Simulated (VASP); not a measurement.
# Structure of HoSb

HoSb in the trigonal space group R3̄m; a = 4.319 Å and c = 10.504 Å. This is the relaxed structure, by PBEsol+U in VASP.

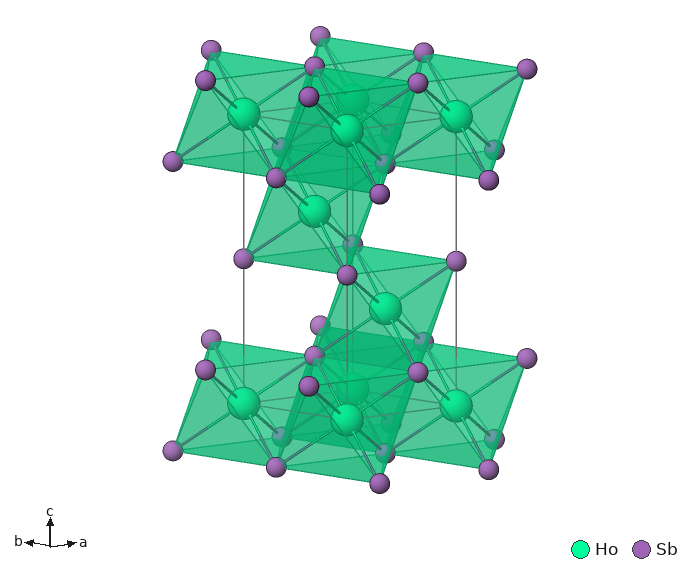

The Ho atoms sit inside the shaded polyhedra. Thin lines mark the conventional cell. Atoms beyond the cell are drawn where they complete the neighbours of those inside.

Each Ho has six Sb neighbours, 3.05 Å away, at the corners of a regular octahedron. The HoSb₆ octahedra share edges and corners with one another. Each Sb is bound to six Ho. Taken together, the bonds run through the whole crystal in three dimensions.

The conventional cell holds 3 formula units in 169.7 Å³, which makes a density of 8.42 g/cm³. The relaxed cell's volume is 1.8 % smaller than the measured one.

Measured cost: 8.4 min on 4 MPI ranks of Intel Xeon 6975P-C (Granite Rapids), shared host (VASP, cell relaxation, PBEsol+U, spin-polarised, HoSb, 4 atoms, k-mesh 6×6×6, cutoff 450 eV).
